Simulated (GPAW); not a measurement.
# Angle-resolved view of monolayer T-HfS2, strain +2 %, part 2 of 2

How far below the vacuum do the levels of monolayer T-HfS2, strain +2 % lie, and where along the normal do they sit? Spin–orbit coupling is left out of the bands unless a step names it.

GPAW 26.7.0; DFT, PBEsol, PAW datasets of GPAW, plane waves, scalar-relativistic.

So far, gap on the k-mesh (eV): step 2 (relaxing the atoms) 1.48.

### Step 3. Bands by layer

The main run: bands along the zone's path, the DOS and the planar potential.

Input file run.py:

```python
import json
import numpy as np
from ase import Atoms
from ase.parallel import paropen
from gpaw import GPAW, PW, FermiDirac, Mixer, MixerDif, setup_paths

setup_paths.insert(0, '.')
atoms = Atoms(['S', 'Hf', 'S'],
              cell=[[3.712457, 0.0, 0.0], [-1.856229, 3.215082, 0.0], [0.0, 0.0, 17.858806]],
              scaled_positions=[[0.333334, 0.666667, 0.578007], [-0.0, 0.0, 0.5], [0.666666, 0.333333, 0.421993]],
              pbc=(True, True, True))
params = dict(mode=PW(420),
              xc='PBEsol',
              kpts={'size': (12, 12, 1), 'gamma': True},
              occupations=FermiDirac(0.02),
              nbands=-8,
              maxiter=200,
              txt='gs.txt',
              mixer=Mixer(0.05, 8, 80))
atoms.calc = calc = GPAW(**params)
atoms.get_potential_energy()
ef = calc.get_fermi_level()
nk, ns = len(calc.get_ibz_k_points()), calc.get_number_of_spins()
out = dict(free=atoms.get_potential_energy(force_consistent=True), ef=ef, nel=calc.get_number_of_electrons(), cell=atoms.cell[:], frac=atoms.get_scaled_positions(wrap=False),
           eig=[[calc.get_eigenvalues(k, s) for k in range(nk)] for s in range(ns)], forces=atoms.get_forces(apply_constraint=False))
out['v'] = calc.get_electrostatic_potential().mean(axis=(0, 1))
out['site_potential'] = calc.get_atomic_electrostatic_potentials()
dos = calc.dos(shift_fermi_level=False)
e = ef + np.arange(-30, 12, 0.05)
out['e'], out['dos'] = e - ef, dos.raw_dos(e, width=0.12)
kpts = [[0.333333, 0.333333, 0.0], [0.316667, 0.316667, 0.0], [0.3, 0.3, 0.0], [0.283333, 0.283333, 0.0], ..., [0.35, 0.3, 0.0]]  # list cut here
bands = calc.fixed_density(kpts=kpts, symmetry='off', txt='bands.txt', convergence={'bands': -2})
out['band_e'] = [[bands.get_eigenvalues(k, s) for k in range(len(kpts))] for s in range(ns)]
bands.write('bands.gpw', mode='all')
with paropen('out.json', 'w') as f:
    json.dump(out, f, default=lambda a: a.tolist())
```

Started as:

```bash
$ gpaw-setup -f PBEsol S > setup.log
$ gpaw-setup -f PBEsol Hf > setup.log
$ OMP_NUM_THREADS=1 mpirun -n 2 gpaw python run.py > run.log
```

Numbers of over 12 decimals in the logs are rounded to 6 here.

The program printed:

```text
__  _  _
 | _ |_)|_||  |
 |__||  | ||/\| - 26.7.0

units:  Angstrom and eV
cores:  2
OpenMP: True

Versions:

Paths:
        _gpaw.cpython-312-x86_64-linux-gnu.so

Git-hashes:

OMP_NUM_THREADS: 1

Environment variables:
  GPAW_CPUPY:          False
  GPAW_DEBUG:          False
  GPAW_MPI_BACKEND:    cgpaw
  GPAW_MPI_OPTIONS:    None
  GPAW_NO_C_EXTENSION: False
  GPAW_NO_GPU_MPI:     False
  GPAW_TRACE:          False
  GPAW_USE_GPUS:       False

Input parameters:
  mode=PW(ecut=420.0),
  kpts=MonkhorstPack(size=(12, 12, 1), gamma=True),
  maxiter=200,
  mixer=Pulay(name='pulay', nmaxold=8, beta=0.05, weight=80, sigma=0.015, g_ss=None),
  nbands=-8,
  occupations=Occupations(name='fermi-dirac', width=0.02, fixmagmom=False),
  xc=XC(name='PBEsol')

Diagonalizing LCAO Hamiltonian
Converting LCAO to pw mode

        S

       Hf
            S

Atoms  # Å, Bohr magnetons
|   | symbol |        x |        y |         z |    initial magnetic moments |
|---|--------|----------|----------|-----------|-----------------------------|
| 0 |      S | 0.000002 | 2.143389 | 10.322515 | ( 0.0000,  0.0000,  0.0000) |
| 1 |     Hf | 0.000000 | 0.000000 |  8.929403 | ( 0.0000,  0.0000,  0.0000) |
| 2 |      S | 1.856226 | 1.071693 |  7.536291 | ( 0.0000,  0.0000,  0.0000) |

Unit cell  # Å
| periodic |         x |        y |         z |   lengths |     angles |
|----------|-----------|----------|-----------|-----------|------------|
|      yes |  3.712457 | 0.000000 |  0.000000 |  3.712457 |  90.000000 |
|      yes | -1.856229 | 3.215082 |  0.000000 |  3.712457 |  90.000000 |
|      yes |  0.000000 | 0.000000 | 17.858806 | 17.858806 | 120.000007 |

Number of symmetries: 2
Symmetry operations  # r_c * U_cc + t_c -> r_c
|   | kind |            matrix            |
|---|------|------------------------------|
| 0 |  E   |  1, 0, 0,  0, 1, 0,  0, 0, 1 |
| 1 |  i   | -1, 0, 0,  0,-1, 0,  0, 0,-1 |

BZ-sampling:
  Number of BZ points: 144
  Number of IBZ points: 74

  Monkhorst-Pack size: [12, 12, 1]
  Monkhorst-Pack shift: [0.041667, 0.041667, 0.0]

K-points  # in reciprocal-cell coordinates
|     |                                coordinates |     weight |
|-----|--------------------------------------------|------------|
|   0 | ( -0.00000000,  -0.00000000,   0.00000000) | 0.00694444 |
|   1 | ( -0.00000000,   0.08333333,   0.00000000) | 0.01388889 |
|   2 | ( -0.00000000,   0.16666667,   0.00000000) | 0.01388889 |
|   3 | ( -0.00000000,   0.25000000,   0.00000000) | 0.01388889 |
|   4 | ( -0.00000000,   0.33333333,   0.00000000) | 0.01388889 |
|   5 | ( -0.00000000,   0.41666667,   0.00000000) | 0.01388889 |
|   6 | ( -0.00000000,   0.50000000,   0.00000000) | 0.00694444 |
|   7 | (  0.08333333,  -0.41666667,   0.00000000) | 0.01388889 |
|   8 | (  0.08333333,  -0.33333333,   0.00000000) | 0.01388889 |
|   9 | (  0.08333333,  -0.25000000,   0.00000000) | 0.01388889 |
| ... |                                            |            |
|  73 | (  0.50000000,   0.50000000,   0.00000000) | 0.00694444 |

Plane wave coefficients: 4177
Cutoff: 420.0 eV

Spin-components: 1 (collinear spins)
Bands:           20
Projectors:      16
Spin-degeneracy: 2
Datatype:        complex128

  Storage: CPU
  Wave functions: 98_864_000 bytes (49_432_000 per core)
  Projectors: 113_693_600 bytes (56_846_800 per core)

Parallelization:
  kpt:    2
  domain: 1
  band:   1

Density:
  Valence electrons: 24.0
  Components: 1
  Grid points: [18 18 90]
  Charge: 0.0  # |e|

Potential:
  Grid points: [18 18 90]

species:
  S:
    name:    Sulfur
    Z:       16.0
    valence: 6
    core:    10
    charge:  0.0  # [|e|]
    compensation charges:
      type: gauss
      rc: 0.24  # [Å]
      lmax: 2
    cutoffs:
      filter: 1.77  # [Å]
      core: 1.66  # [Å]
    projectors
    | kind |    occ | energy [eV] | rcut [Å] |
    |------|--------|-------------|----------|
    |   3s |  2.000 |     -17.192 |    0.974 |
    |   3p |  4.000 |      -6.978 |    0.979 |
    |    s |        |      10.020 |    0.974 |
    |    p |        |      20.234 |    0.979 |
    |    d |        |       0.000 |    0.900 |

    Using partial waves for S as LCAO basis

  Hf:
    name:    Hafnium
    Z:       72.0
    valence: 12
    core:    60
    charge:  0.0  # [|e|]
    compensation charges:
      type: gauss
      rc: 0.41  # [Å]
      lmax: 2
    cutoffs:
      filter: 2.36  # [Å]
      core: 4.02  # [Å]
    projectors
    | kind |    occ | energy [eV] | rcut [Å] |
    |------|--------|-------------|----------|
    |   5s |  2.000 |     -66.855 |    1.397 |
    |   6s |  2.000 |      -5.120 |    1.397 |
    |   5p |  6.000 |     -35.615 |    1.307 |
    |   6p |  0.000 |      -1.375 |    1.307 |
    |   5d |  2.000 |      -2.724 |    1.334 |
    |    d |        |      24.487 |    1.334 |

    Using partial waves for Hf as LCAO basis

Reference energy: -431442.773977  # eV

eigensolver:
  PPCG
  Converge bands: occupied
  niter=2

density mixing:
  Pulay-Mixer
  Linear mixing parameters: 0.05
  Old densities: 8
  Fourier metric: weight=80, sigma=0.015

occupation numbers:
  Fermi-Dirac:
    width: 0.0200  # eV

poisson solver:
  ecut: 3360.0  # eV

xc functional:
  name: PBEsol with 2 nearest neighbor stencil

Initialization done in: 4.448 s

convergence criteria:
- Maximum [total energy] change in last 3 cyles: 0.0005 eV / valence electron
- Maximum integral of absolute [dens]ity change: 0.0001 electrons / valence electron
- Maximum integral of absolute [eigenst]ate change: 4e-08 eV^2 / valence electron
maximum number of iterations: 200

SCF iterations
|iter     |     time |      energy | eigst |  dens |
|---------|----------|-------------|-------|-------|
|iter:   1|          |  -22.311495 | -0.07 |       |
|iter:   2|          |  -22.121746 | -1.58 | -1.01 |
|iter:   3|          |  -21.492784 | -1.31 | -1.07 |
|iter:   4|          |  -21.463382 | -2.31 | -1.38 |
|iter:   5|          |  -21.445896 | -2.12 | -1.47 |
|iter:   6|          |  -21.480007 | -2.36 | -1.72 |
|iter:   7|          |  -21.447891 | -2.69 | -1.83 |
|iter:   8|          |  -21.447537 | -3.82 | -2.62 |
|iter:   9|          |  -21.446933c| -3.99 | -2.71 |
|iter:  10|          |  -21.446937c| -4.88 | -3.29 |
|iter:  11|          |  -21.446924c| -5.49 | -3.45 |
|iter:  12|          |  -21.446924c| -6.09 | -4.18c|
|iter:  13|          |  -21.446924c| -6.63 | -4.46c|
|iter:  14|          |  -21.446924c| -7.03 | -4.67c|
|iter:  15|          |  -21.446924c| -7.48c| -5.14c|

Converged in 15 steps
SCF loop duration: 89.954 s (5.997 s/step)
Energy contributions relative to reference atoms: (reference = -431442.773977)

Energy contributions:
  Kinetic:          14.205349
  Coulomb:         -17.754069
  Zero:             -0.334093
  External:          0.000000
  Xc:              -17.564110
  Entropy:           0.000000
  Spinorbit:         0.000000
  ----------------------------
  Free energy:     -21.446924
  Extrapolated:    -21.446924

dipole moment: (-6.754952, -11.699923, -0.000071)  # |e|*Ang

Fermi level: -2.190
Eigenvalues  # (at kpt = [-0.000, -0.000, 0.000])
| band index |      eig [eV] | occ [0-2] |
|------------|---------------|-----------|
|          0 |       -64.709 |     2.000 |
|        ... |               |           |
|          4 |       -15.538 |     2.000 |
|          5 |       -14.072 |     2.000 |
|          6 |        -6.668 |     2.000 |
|          7 |        -5.593 |     2.000 |
|          8 |        -5.593 |     2.000 |
|          9 |        -3.526 |     2.000 |
|         10 |        -2.901 |     2.000 |
|         11 |        -2.901 |     2.000 |
|         12 |        -0.880 |     0.000 |
|         13 |        -0.880 |     0.000 |
|         14 |         0.027 |     0.000 |
|         15 |         2.531 |     0.000 |
|         16 |         2.996 |     0.000 |
|         17 |         2.996 |     0.000 |
|         18 |         3.063 |     0.000 |
|         19 |         3.772 |     0.000 |

Gap: 1.489 eV
Transition (v -> c):
  (s=0, k=0, n=11, [-0.00, -0.00, 0.00]) -> (s=0, k=67, n=12, [0.50, -0.00, 0.00])
Direct/indirect transitions are different
Direct gap: 2.020 eV
Transition at: (s=0, k=0, n=11, [-0.00, -0.00, 0.00])

Forces  # eV/Ang
|        x |        y |        z |
|----------|----------|----------|
| -0.00002 |  0.00002 |  0.00609 |  # S    0
|  0.00000 |  0.00000 |  0.00000 |  # Hf   1
|  0.00002 | -0.00002 | -0.00609 |  # S    2

Force computation time: 0.363  # s

timing:  # [seconds]
  Total:  148.566  # ━━━━━━━━━━━━━━━━━━━━━━━━━━━━━━━━━━━━━━━━━━━━━━━━━━━━━━━━
  Init:     3.761  # ━╸
  SCF:     89.954  # ━━━━━━━━━━━━━━━━━━━━━━━━━━━━━━━━━━
  Forces:   0.363  #

Max RSS: 360.531  # MiB
```

It took 2.5 min on 2 MPI ranks of Intel Xeon at 2.80GHz (Skylake/Cascade Lake), shared host; 4.8 min of CPU time.

This step gave:

* free energy: -21.45 eV
* Fermi energy: -2.190 eV
* gap on the k-mesh: 1.489 eV
* ionisation potential, upper face: 6.542 eV
* upper vacuum level less the lowest empty level (Kohn–Sham affinity): 5.052 eV
* ionisation potential, lower face: 6.542 eV

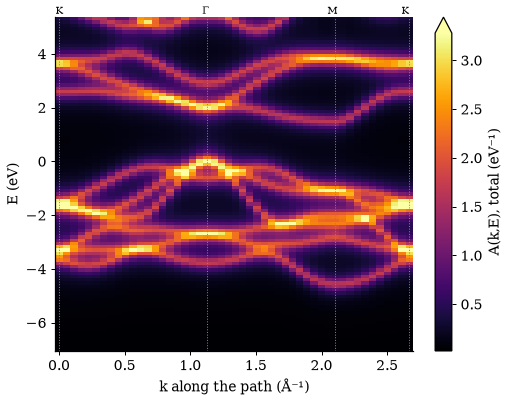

A(k,E), total over k along the path and E. Zero: valence-band maximum.

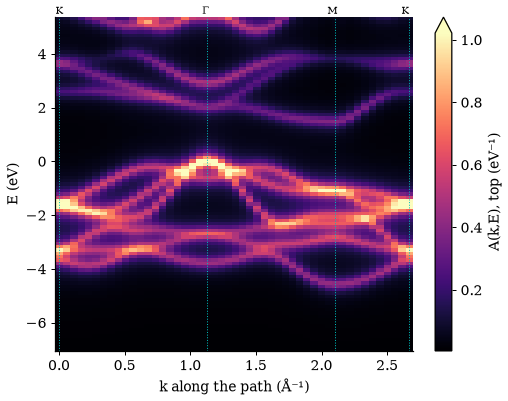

A(k,E), top over k along the path and E. Zero: valence-band maximum.

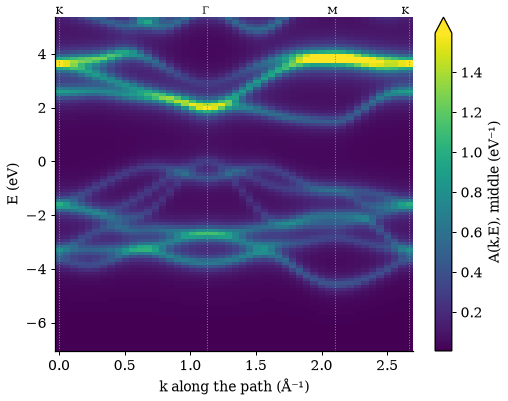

A(k,E), middle over k along the path and E. Zero: valence-band maximum.

Peaks of A(k,E) at the labelled points: for each region the eleven nearest the zero at most, each over 6 % of that point's highest, and the highest may be left out; weight and spread sum the levels within three half widths or 0.3 eV, so near peaks share levels. Peaks of the spectral function, the first 40 of 50 rows:

| point | weight on | E (eV) | A (1/eV) | weight near the peak | rms spread of levels (eV) |
| --- | --- | --- | --- | --- | --- |
| K | total | -3.31 | 3.648 | 3 | 0.167 |
| K | total | -1.61 | 4.816 | 3 | 0.015 |
| K | total | 2.59 | 1.73 | 1 | 0 |
| K | total | 3.65 | 3.273 | 2 | 0 |
| K | top | -3.31 | 1.01 | 0.841 | 0.169 |
| K | top | -1.61 | 1.535 | 0.96 | 0.016 |
| K | top | 2.59 | 0.238 | 0.135 | 0 |
| K | top | 3.65 | 0.466 | 0.282 | 0 |
| K | middle | -3.31 | 0.778 | 0.61 | 0.16 |
| K | middle | -1.61 | 1.029 | 0.637 | 0.009 |
| K | middle | 2.59 | 0.898 | 0.523 | 0 |
| K | middle | 3.65 | 1.737 | 1.067 | 0 |
| Γ | total | -3.77 | 1.72 | 1 | 0 |
| Γ | total | -2.69 | 3.278 | 2 | 0 |
| Γ | total | -0.61 | 1.955 | 1 | 0 |
| Γ | total | -0.01 | 3.394 | 2 | 0 |
| Γ | total | 2.01 | 3.31 | 2 | 0 |
| Γ | total | 2.93 | 1.787 | 1 | 0 |
| Γ | top | -3.77 | 0.461 | 0.272 | 0 |
| Γ | top | -2.69 | 0.685 | 0.414 | 0 |
| Γ | top | -0.61 | 0.561 | 0.276 | 0 |
| Γ | top | -0.01 | 1.196 | 0.719 | 0 |
| Γ | top | 2.03 | 0.386 | 0.217 | 0 |
| Γ | top | 2.93 | 0.492 | 0.289 | 0 |
| Γ | middle | -3.77 | 0.656 | 0.386 | 0 |
| Γ | middle | -2.69 | 1.128 | 0.691 | 0 |
| Γ | middle | -0.63 | 0.417 | 0.234 | 0 |
| Γ | middle | -0.01 | 0.287 | 0.142 | 0 |
| Γ | middle | 2.01 | 1.647 | 1.024 | 0 |
| Γ | middle | 2.91 | 0.291 | 0.128 | 0 |
| M | total | -4.57 | 1.647 | 1 | 0 |
| M | total | -2.83 | 1.966 | 2 | 0.254 |
| M | total | -2.31 | 2.352 | 3 | 0.344 |
| M | total | -2.05 | 2.298 | 2 | 0.164 |
| M | total | -1.09 | 3.321 | 2 | 0.014 |
| M | total | 1.49 | 1.656 | 1 | 0 |
| M | total | 3.83 | 3.115 | 2 | 0.039 |
| M | top | -4.57 | 0.432 | 0.261 | 0 |
| M | top | -2.83 | 0.631 | 0.604 | 0.253 |
| M | top | -2.31 | 0.662 | 0.888 | 0.351 |

From the valence-band maximum. Table of planar mean, electrostatic potential by z:

| z (Å) | planar mean, electrostatic potential (eV) |
| --- | --- |
| 0 | 6.54 |
| 2 | 6.54 |
| 4 | 6.54 |
| 6 | 6.24 |
| 8 | -6.62 |
| 10 | -8.53 |
| 12 | 6.35 |
| 14 | 6.54 |
| 16 | 6.54 |

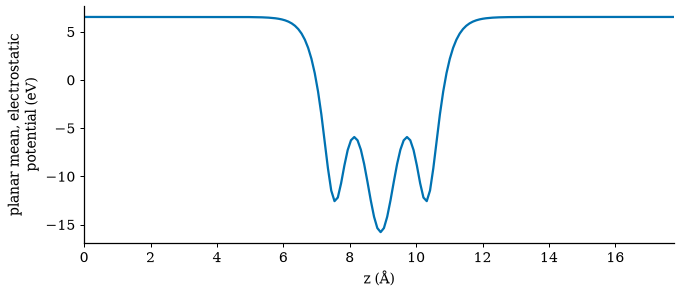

Planar mean, electrostatic potential against z.

The DOS has structure finer than the step of the table below, so its rows give means over 1 eV, whole bins alone (the curve runs from -13.9 to 5.61 eV). Peaks (eV: height): -11.2: 8.22, -3.2: 5.33, -2.4: 5.07, -1.0: 3.99, -0.3: 2.53, 2.3: 2.85, 3.8: 6.38.

DOS against E, zero at the valence-band maximum; means over each step:

| E (eV) | DOS (states/eV/cell) |
| --- | --- |
| -13 | 0.0964 |
| -12 | 1.27 |
| -11 | 2.63 |
| -10 | 0 |
| -9 | 0 |
| -8 | 0 |
| -7 | 0 |
| -6 | 0 |
| -5 | 0.0963 |
| -4 | 1.50 |
| -3 | 3.18 |
| -2 | 3.74 |
| -1 | 2.58 |
| 0 | 0.896 |
| 1 | 0.0691 |
| 2 | 1.86 |
| 3 | 1.58 |
| 4 | 2.49 |
| 5 | 1.36 |

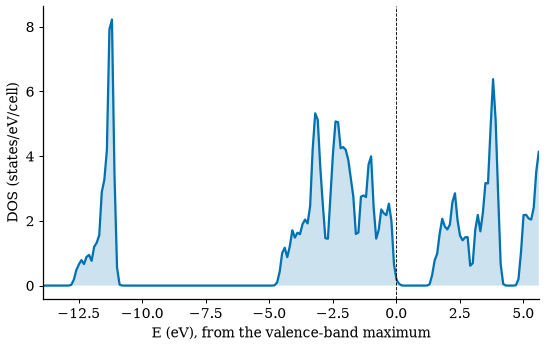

DOS against E.

Electrostatic potential energy averaged over the atom's compensation charge by atom:

| atom | electrostatic potential energy averaged over the atom's compensation charge (eV) |
| --- | --- |
| S1 | -189 |
| Hf2 | -97 |
| S3 | -189 |

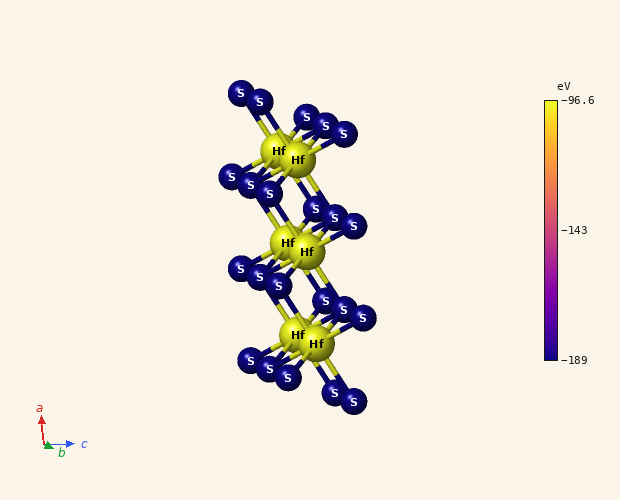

Atoms coloured by electrostatic potential energy averaged over the atom's compensation charge. 2×1×1 cells are drawn. Some periodic images of atoms are drawn too.

States with weight above 0.08 nearest the zero at K of the zone, within the window kept, -4.6 to 5.3 eV (levels that the program groups as degenerate share a row):

| E (eV) | weight, total | weight, top | weight, middle |
| --- | --- | --- | --- |
| -3.65 | 1.00 | 0.29 | 0.17 |
| -3.29 | 2.00 | 0.55 | 0.43 |
| -1.62 | 2.00 | 0.58 | 0.58 |
| -1.58 | 1.00 | 0.38 | 0.05 |
| 2.59 | 1.00 | 0.14 | 0.52 |
| 3.65 | 2.00 | 0.28 | 1.07 |

States with weight above 0.08 nearest the zero at Γ of the zone, within the window kept, -4.6 to 5.3 eV (levels that the program groups as degenerate share a row):

| E (eV) | weight, total | weight, top | weight, middle |
| --- | --- | --- | --- |
| -3.77 | 1.00 | 0.27 | 0.39 |
| -2.69 | 2.00 | 0.41 | 0.69 |
| -0.62 | 1.00 | 0.28 | 0.23 |
| 0.00 | 2.00 | 0.72 | 0.14 |
| 2.02 | 2.00 | 0.22 | 1.02 |
| 2.93 | 1.00 | 0.29 | 0.13 |

States with weight above 0.08 nearest the zero at M of the zone, within the window kept, -4.6 to 5.3 eV (levels that the program groups as degenerate share a row):

| E (eV) | weight, total | weight, top | weight, middle |
| --- | --- | --- | --- |
| -4.58 | 1.00 | 0.26 | 0.25 |
| -2.85 | 1.00 | 0.33 | 0.16 |
| -2.34 | 1.00 | 0.27 | 0.19 |
| -2.01 | 1.00 | 0.28 | 0.30 |
| -1.10 | 1.00 | 0.33 | 0.13 |
| -1.07 | 1.00 | 0.32 | 0.22 |
| 1.49 | 1.00 | 0.23 | 0.28 |
| 3.80 | 1.00 | 0.06 | 0.70 |
| 3.88 | 1.00 | 0.03 | 0.80 |

The largest force component on a free atom is 0.006 eV/Å, so the atoms are at rest for these settings too.

### Step 4. Outcome

* ionisation potential: 6.54 eV
* electron affinity (Kohn–Sham): 5.05 eV

The valence top of monolayer T-HfS2, strain +2 % lies 6.54 eV below the vacuum and the lowest empty level 5.05 eV. The gap on the path is indirect, from Γ to M. The structure comes from a computed Materials Project entry, not from a measurement. The strain counts from the parent's lattice, not from this functional's own. Spin–orbit coupling is left out, which matters for the heavy atoms here. The affinity uses the Kohn–Sham gap, which is too small, so the true affinity is lower and the true ionisation potential usually higher.

[Logs are printed without paths, hosts, clocks, repeated set-up lines and the standing remarks that a program may print on its own settings, such as how far it seeks lower states.]

[Hosts, paths, dates, database ids (printed as entryN), source tags and the programs' standing remarks are cut or masked in the printed files.]

[Maps of the electrostatic potential energy from the unnamed code leave out the sawtooth potential of an applied field or a dipole correction, so their vacuum need not be flat; work functions include it.]
